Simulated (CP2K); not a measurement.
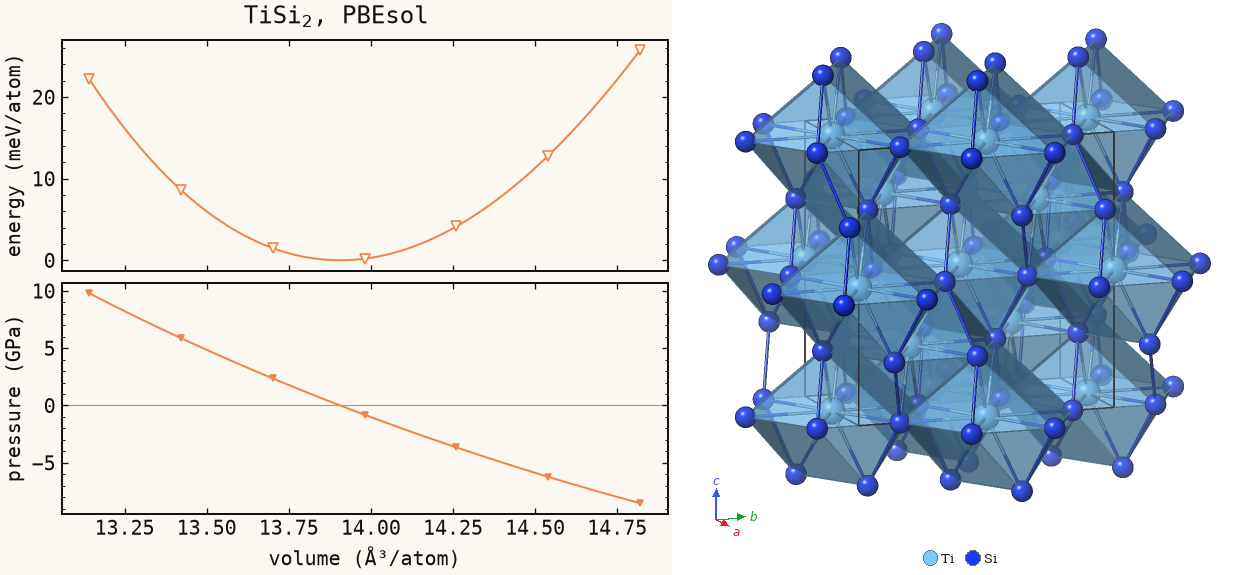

The figure shows the energy and pressure against volume for TiSi₂, space group Fddd (No. 70). The conventional cell is drawn beside the plot.

Cell as given: a = 5.927 Å, b = 4.887 Å, c = 4.761 Å, α = 75.79°, β = 53.07°, γ = 51.14°; 6 atoms.

Method: DFT in Gaussian orbitals with a plane-wave density, no spin polarisation; energies at scaled volumes of the given cell, shape and fractions fixed, counted from the fit's minimum, third-order Birch-Murnaghan fit (CP2K 2026.2). Level: PBEsol.

- k mesh: 7×7×7
- occupations: Fermi–Dirac
- smearing width: 0.05 eV
- potentials: GTH PBE with UZH TZVP basis
- density cutoff: 6123 eV
- program settings: ngrids 5, basis sets Ti TZVP-MOLOPT-PBE-GTH-q12, basis sets Si TZVP-MOLOPT-PBE-GTH-q4, cutoff ry 450 Ry, rel cutoff ry 60 Ry

Give the fitted equation-of-state parameters.

A third-order Birch–Murnaghan fit gives V0 = 13.91 Å³/atom, B0 = 154 GPa and B′ = 4.3.

What does the pressure do across the range?

It falls from 9.80 GPa at volume 13.14 Å³/atom to −8.53 GPa at 14.82 Å³/atom, and changes sign near 13.91 Å³/atom.

Limits of the calculation: shape and atomic fractions are frozen while scaling, which makes layered, chain and framework solids too stiff.

Cost: the PBEsol equation of state behind this (6 atoms in its input) took 11 min of wall time on 3 threads of Arm Neoverse V1. The host was shared, so the time is rough.
